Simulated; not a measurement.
# The substitutional impurity F_C in SiC (F-43m) at charge +2, part 2 of 2

Wanted: the geometry of F_C at charge +2 in SiC (F-43m), and the states that it brings. We take a cell of 54 host atoms with 1 C taken out and 1 F put in.

Plane-wave PAW DFT, r2SCAN; relaxation and single points of a defect supercell at fixed charge in a uniform background.

So far: The structure; Geometry, r2SCAN.

### 2. Geometry, r2SCAN (continued)

Level of this step: plane-wave PAW DFT, r2SCAN; relaxation of all atoms of a defect supercell at fixed charge in a uniform background; PAW set soft_1.

Step by step:

```
step  energy less that of the first step (eV)  largest force component (eV/Å)
   1                                   0.0000                          4.4894
   2                                  -3.6894                          2.1170
   3                                  -4.8409                          0.4129
   4                                  -4.9075                          0.0624
   5                                  -4.9083                          0.0205
   6                                  -4.9084                          0.0222
   7                                  -4.9085                          0.0259
   8                                  -4.9109                          0.2035
   9                                  -4.9170                          0.1807
  10                                  -4.9422                          0.0479
  11                                  -4.9427                          0.0425
  12                                  -4.9414                          0.1067
  13                                  -4.9447                          0.0386
  14                                  -4.9498                          0.0294
  15                                  -4.9506                          0.0119
  16                                  -4.9506                          0.0119
```

Relaxation step 12 was tried and not accepted.

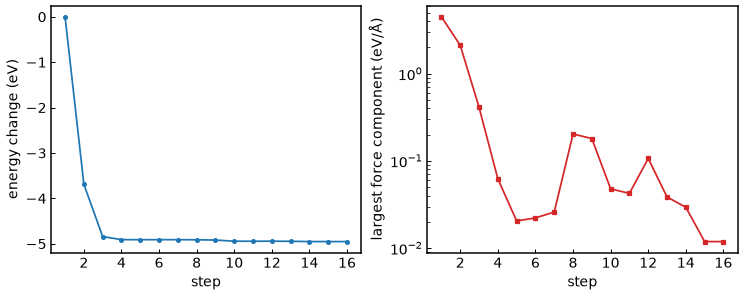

Energy and largest force along the relaxation.

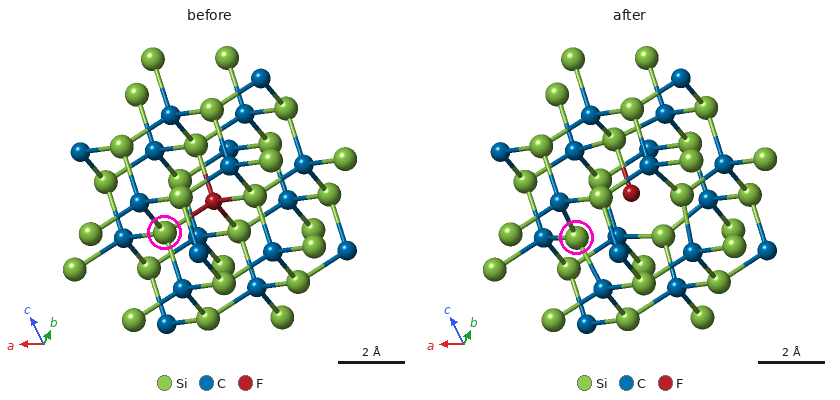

Before and after: the atoms that start within 5 Å of the centre. Si45, which moves most, is ringed if it is among them.

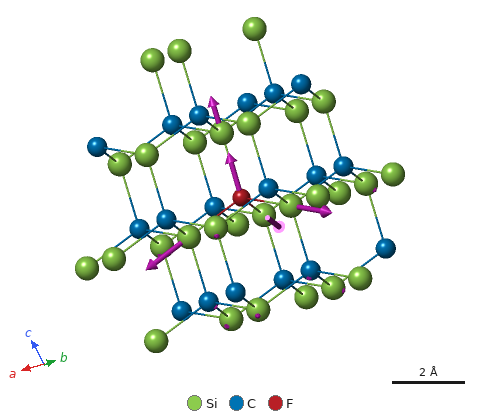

Displacements in the relaxation from the typed sites near the centre, exaggerated, the mean shift taken out; the longest in the cell stands for 0.31 Å.

The atoms that moved most (Å, from the sites as typed, ahead of the random displacement, the mean shift of all atoms taken out):

```
atom      dx      dy      dz  length
Si45  -0.182   0.178   0.182   0.313
Si33   0.178  -0.182   0.181   0.312
Si27  -0.178  -0.178  -0.176   0.308
 F28   0.153   0.151  -0.162   0.269
Si29   0.112   0.112  -0.114   0.195
Si39  -0.021  -0.005   0.005   0.022
Si15  -0.005  -0.021   0.005   0.022
Si51  -0.005  -0.005   0.021   0.022
```

The largest force component ends at 0.0119 eV/Å, within the tolerance of 0.02 eV/Å. The energy fell by 4.95 eV, counted from the randomly displaced start.

Neighbours of F28 at the end:

```
atom  distance (Å)
Si29         1.813
Si27         2.291
Si33         2.305
Si45         2.308
 C12         2.859
 C24         2.860
 C30         2.866
 C10         3.087
 C22         3.088
 C16         3.095
 C40         3.097
 C34         3.102
 C46         3.103
```

### 3. Single point

This run also reports how far each state near the gap is spread, and the spin density at the nuclei.

Contents of qp2_M1.point/input.yaml:

```yaml
crystal:
  checkpoint: "../qp2_M1.relax.run"
  host: checkpoint
total_charge: 2
basis:
  ecutwfc: 500
  xc_grid: 2
hamiltonian:
  xc: r2scan
  pseudopotentials: { kind: paw, paw: { folder: soft_1 } }
kpoints:
  mp_grid: { grid: [2, 2, 2], shift: [0.5, 0.5, 0.5] }
magnetization:
  spin_polarized: true
  initial_magnetization: 1
  spin_locking: { lock_magnetization: hard }
scf:
  occupations: { method: fixed }
  max_iter: 60
output:
  forces: true
  eigenvalues: true
  charged_corrections:
    epsilon: 7.06
    static_epsilon: 10.43
    defect_position: [0.416667, 0.416667, 0.416667]
  eigenstates: { localisation: true }
  populations: true
  efg: {}
checkpoint:
  read: "../qp2_M1.relax.run"
  write: "../qp2_M1.point.run"
  compress: false
  write_wavefunctions: false
  write_every: 100000
```

Launch:

```bash
$ dft run input.yaml --threads 4 --pin off --max-ram 7536MiB --backend cpu --events-out ev --progress --plain --runs-dir out
```

Numbers of over 12 decimals in the logs are rounded to 6 here.

What it wrote:

```text
[...]
crystal.checkpoint: the structure is that of <dir>, a `relax` run, at its step 16: its result, under r2scan at a charge of 2 e; 54 atoms read, 0 with a starting moment; crystal.structure_sha256 for this input is
[...]
Crystal: 54 atoms, lattice volume = 558.142 Å³
Basis set: ecut = 500 eV, 14163 PW (Γ), exchange–correlation on 144×144×144 points (8 copies of the dense FFT grid, shifted against one another)
Bands: 163, of which v1, the nominal top of the filled ones, is band 109 counted from 1 (108 counted from 0)
Symmetry: 1 space group operations
[...]
k-points: 4 of 8 (time reversal used)
[...]
Stability of the state it starts from, as read at its close in the collinear treatment: not read, because the mixer in use, unlike msr1, does not test its closes by its own steps (another_mixer); its run was given moments
Starting moments: Σ|m| = 1 μB on 54 of 54 sites; this step starts from the density that it was given
[...]
SCF iter   1: F=—  HF=-24641.678045 eV  |F-HF|=—  |Δ(HF+E_count)|=         —  Δρ=9.78e-7 (↑9.78e-7 ↓9.77e-7)  dr2=6.81e-9  dr2_τ=2.61e-10  dr2_m=2.76e-12  M=1.000 μB ∫|m|=1.135 μB  β_m=1.20  ethr=9.96e-12  ⟨swp⟩=3.0  Hψ=3052  notcnv=0
[...]
SCF iter   2: F=-24641.678045 eV  HF=-24641.678045 eV  |F-HF|=2.11e-9  |Δ(HF+E_count)|=   1.80e-9  Δρ=7.19e-7 (↑7.19e-7 ↓7.17e-7)  dr2=3.92e-9  dr2_τ=1.39e-10  dr2_m=6.48e-13  M=1.000 μB ∫|m|=1.135 μB  ethr=3.14e-12  ⟨swp⟩=2.0  Hψ=2026  notcnv=0
SCF 1 converged in 2 iterations: F = -24641.678045 eV  dr2 = 3.92e-9
[...]
this state was not tested for a lower state beside it, because the mixer in use, unlike msr1, does not test its closes by its own steps (another_mixer; see scf.mixing.algorithm and scf.lower_state_search)
SCF converged after 2 iterations
Magnetization: 1.0000 μB (109.0000 up, 108.0000 down)
Absolute magnetization: 1.1379 μB (∫|ρ↑−ρ↓|, with the PAW one-centre terms)
[...]
Per-site moments (μB) at R_I (Å): [(0.000975253, 0.776663), (0.0024646, 0.775593), (0.00500431, 0.775593), [... 51 left out ...]
Free energy (F): -24641.678045 eV
[...]
Internal energy: -24641.678045 eV  (E = F + TS)
E sigma→0 (E₀):  -24641.678045 eV
Fermi energy:    10.858776 (↑ 10.858776, ↓ 9.162628) eV
[...]
--- Forces (eV/Å), atoms counted from 1 ---
  atom   1  Si    -0.00035878    -0.00078843    -0.00041007
  atom   2  C     -0.00000459     0.00033298     0.00016433
  [... 7 atoms left out ...]
  atom  10  C     -0.00908088     0.00473868     0.00548191
  [... 11 atoms left out ...]
  atom  22  C      0.00467511    -0.00831504     0.00511563
  [... 1 atom left out ...]
  atom  24  C      0.00334744    -0.00440587     0.00775258
  [... 1 atom left out ...]
  atom  26  C      0.00264154     0.00255316    -0.00286819
  atom  27  Si     0.00289300     0.00355187    -0.01195958
  atom  28  F      0.00304254     0.00378429     0.00123234
  atom  29  Si    -0.00241044     0.00205832    -0.00891452
  [... 3 atoms left out ...]
  atom  33  Si    -0.00404378     0.00117020    -0.00490946
  [... 10 atoms left out ...]
  atom  44  C     -0.00625916    -0.00217386     0.00463889
  atom  45  Si     0.00270232    -0.00393410    -0.00836582
  [... 9 atoms left out ...]
  max |Σ_I F_I| component: 3.50e-3 eV/Å
--- PAW observables at the nuclei: V_zz in 10²¹ V/m², potentials from the cell's mean, atoms counted from 1 ---
  [... 18 lines on atoms farther from the defect left out ...]
  atom  10  C  V_zz =    -0.647374   η = 0.3207   by run symmetry: allowed
            electrostatic potential = -418.281295 V   contact ρ = 865.608006 e/Å³   contact ρ_s (e/Å³): all electrons +0.045205, valence +0.041604
  [... 22 lines on atoms farther from the defect left out ...]
  atom  22  C  V_zz =    -0.647830   η = 0.3219   by run symmetry: allowed
[...]
atom  24  C  V_zz =    -0.339029   η = 0.2636   by run symmetry: allowed
[...]
atom  26  C  V_zz =    -0.717265   η = 0.5460   by run symmetry: allowed
[...]
atom  27  Si V_zz =   +11.657108   η = 0.0039   by run symmetry: allowed
[...]
atom  28  F  V_zz =    +7.289405   η = 0.0331   by run symmetry: allowed
[...]
atom  29  Si V_zz =   +10.804523   η = 0.0109   by run symmetry: allowed
[...]
atom  33  Si V_zz =   +11.328700   η = 0.0068   by run symmetry: allowed
[...]
atom  44  C  V_zz =    -0.690126   η = 0.4853   by run symmetry: allowed
[...]
atom  45  Si V_zz =   +11.308118   η = 0.0069   by run symmetry: allowed
[...]
--- Charged-cell corrections in eV (Makov–Payne, q = +2.000 e, ε = 7.060 of the electrons, 10.430 with the ions) ---
[...]
E_corr1          = +1.430985  (monopole, q²α_M/2εL)
  F Makov-Payne    = n/a  (the rows are of the electrons' constant alone; dft place-levels tells what screens the charge)
[...]
--- Band table (eV; the first three rows and the last of 8) ---
[...]
[... further k-points left out ...]
--- Löwdin populations: 54 sites ---
  site symbol       q [e]    m [muB]
     0     Si      2.9223     0.0044
     1      C      4.9573     0.0057
  [... 7 atoms left out ...]
     9      C      4.9437     0.0004
  [... 11 atoms left out ...]
    21      C      4.9437     0.0004
  [... 1 atom left out ...]
    23      C      4.9590     0.0051
  [... 1 atom left out ...]
    25      C      4.9410    -0.0023
    26     Si      2.9027     0.1688
    27      F      7.4145     0.0247
    28     Si      2.7719     0.0664
  [... 3 atoms left out ...]
    32     Si      2.9150     0.1845
  [... 10 atoms left out ...]
    43      C      4.9403    -0.0038
    44     Si      2.9158     0.1856
  [... 9 atoms left out ...]
  spilling = 0.010172 (of n_electrons = 217.000000)
```

Run time: 50 s. Hardware: 4 threads of Intel Xeon Platinum 8259CL at 2.50GHz (Skylake/Cascade Lake), shared host; peak memory 2.8 GiB; 3 min of CPU time.

From eigenstates.tsv, first k-point; energies on the run's zero. The participation number counts the atoms that a state is spread over, of 54; bands count from 0.

```
spin  band  energy (eV)  occupation  participation  largest share on  share
down   102        8.483        1.00           38.1               C32   0.04
down   103        8.571        1.00           30.8               C54   0.06
down   104        8.640        1.00           39.3                C6   0.05
down   105        8.645        1.00           39.2               C18   0.04
down   106        9.162        1.00           32.6               C18   0.05
down   107        9.163        1.00           32.3               C42   0.05
down   108       10.945        0.00           18.1              Si45   0.11
down   109       12.090        0.00           37.3              Si45   0.06
down   110       12.216        0.00           43.3              Si27   0.05
down   111       12.406        0.00           30.9              Si27   0.10
down   112       12.799        0.00           45.7              Si27   0.05
  up   103        8.559        1.00           30.4               C54   0.06
  up   104        8.632        1.00           39.1                C6   0.05
  up   105        8.634        1.00           38.7               C18   0.04
  up   106        9.152        1.00           32.0               C18   0.05
  up   107        9.153        1.00           32.4               C18   0.05
  up   108       10.556        1.00           16.8              Si45   0.12
  up   109       11.891        0.00           30.8              Si45   0.08
  up   110       12.017        0.00           24.5              Si27   0.14
  up   111       12.255        0.00           39.9              Si27   0.06
  up   112       12.702        0.00           46.9              Si27   0.04
  up   113       12.815        0.00           41.7              Si33   0.05
```

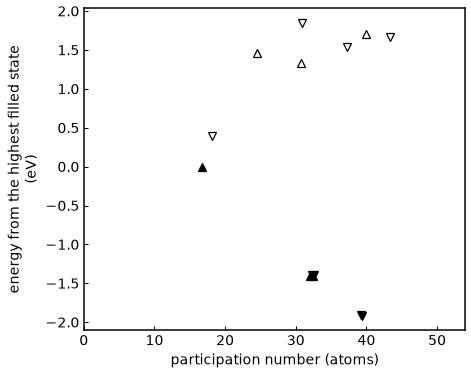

States next to the filling edge at the first k-point: energy against spread. Filled marks are occupied, open marks empty; triangles up and down are the spins.

Under r2SCAN at the first k-point of a 2×2×2 shifted mesh, the highest filled state is spin up, spread over 17 of 54 atoms, and the lowest empty one, 0.39 eV above it, is spin down, spread over 18 of 54 atoms.

Löwdin populations of the atoms near the centre, and their excess over far atoms of the same element, which can also hold differences between inequivalent host sites (the log counts sites from 0):

```
atom  distance from the centre (Å)  electrons  excess
 F28                          0.27      7.414       -
Si29                          2.09      2.772  -0.151
Si27                          2.19      2.903  -0.020
Si45                          2.20      2.916  -0.007
Si33                          2.20      2.915  -0.008
 C26                          3.08      4.941  -0.016
 C22                          3.08      4.944  -0.013
 C24                          3.08      4.959   0.002
```

The atoms' spheres hold 0.20 of the 1 μB, none over 0.04 μB.

Isotropic hyperfine couplings from the contact spin densities (Fermi contact term with core polarisation, no dipolar part), the largest:

```
atom  isotope  distance from the centre (Å)  contact spin density (e/Å³)  A (MHz)
 F28      19F                          0.27                         2.81   1754.4
Si45     29Si                          2.20                        0.598    -78.7
Si33     29Si                          2.20                        0.595    -78.3
Si27     29Si                          2.19                        0.530    -69.8
Si29     29Si                          2.09                        0.207    -27.3
 Si3     29Si                          4.75                        0.182    -23.9
 Si9     29Si                          4.75                        0.151    -19.8
Si21     29Si                          4.75                        0.150    -19.7
 Si7     29Si                          4.75                        0.113    -14.9
Si19     29Si                          4.74                        0.113    -14.9
```

From the caveats of place-levels on the r2SCAN run of this state at a 2×2×2 shifted mesh, each cut to its opening words:

- charge +2 (1 μB): it parts from the run at its places by a charge that spreads by about 2 Å along one vector (1.3 Å or more is wide), by its potential at epsilon 7.06, taken for [...]
- charge +2 (1 μB): its alignment with the host at atomic sites is doubtful: the mean over the far sites moves by -0.2623 eV from their farther parts to their nearer, more than [...]
- charge +2 (1 μB): flagged: stability check not made

### 4. What came out

```yaml
charge: +2
total_moment: 1.00 μB, locked in the input
energy_gained_in_the_first_finished_relaxation_of_this_state_as_set_up: 4.95 eV, from the randomly displaced start
largest_displacement_from_the_ideal_sites: 0.31 Å
neighbours_of_f28: Si 1.81, Si 2.29, Si 2.31, Si 2.31, C 2.86, C 2.86, C 2.87 Å
correction_by_place_levels_image_charge_and_alignment_r2scan: 0.79 eV
move_of_f28_off_its_site: 0.27 Å
highest_filled_state_at_the_first_k_point: spin up, spread over 17 of 54 atoms
lowest_empty_state_at_the_first_k_point: 0.39 eV above it, spin down, spread over 18 of 54 atoms
largest_contact_hyperfine_coupling: 1754 MHz (19F, F28)
```

In words: At charge +2 the cell relaxes by 4.95 eV from its start (a figure that depends in part on that start) in its first finished relaxation; after the last one (r2SCAN) atoms stand up to 0.31 Å from the ideal sites; at the first k-point the highest filled state is spread over 17 of 54 atoms and the lowest empty one lies 0.39 eV above it. place-levels (r2SCAN) holds charge +2 at 1 μB, and puts (+2/+1) at 0.98 eV above the valence top, with a gap of 1.71 eV. The energy fell by 4.951 eV from the randomly displaced start; against the sites as typed, Si45 ends farthest off, by 0.31 Å, once the mean shift is taken out. Against a neutral run at the same places, place-levels reads the difference in charge as wide (1.99 Å where it is widest against the cell, wide from 1.31 Å); the carrier so read can be that of either run. Limits: r2SCAN makes the gap too small and tends to spread out bound carriers.

[Logs are printed without paths, hosts, clocks, repeated set-up lines and the standing remarks that a program may print on its own settings, such as how far it seeks lower states.]

[Hosts, paths, dates, database ids (printed as entryN), source tags and the programs' standing remarks are cut or masked in the printed files.]

[A defect's name tells the site on which it was built; relaxed atoms can leave that site.]

[For some hosts the program warned that the k-mesh of the response run may be too coarse for force constants and the static dielectric constant; such warnings are not shown here.]
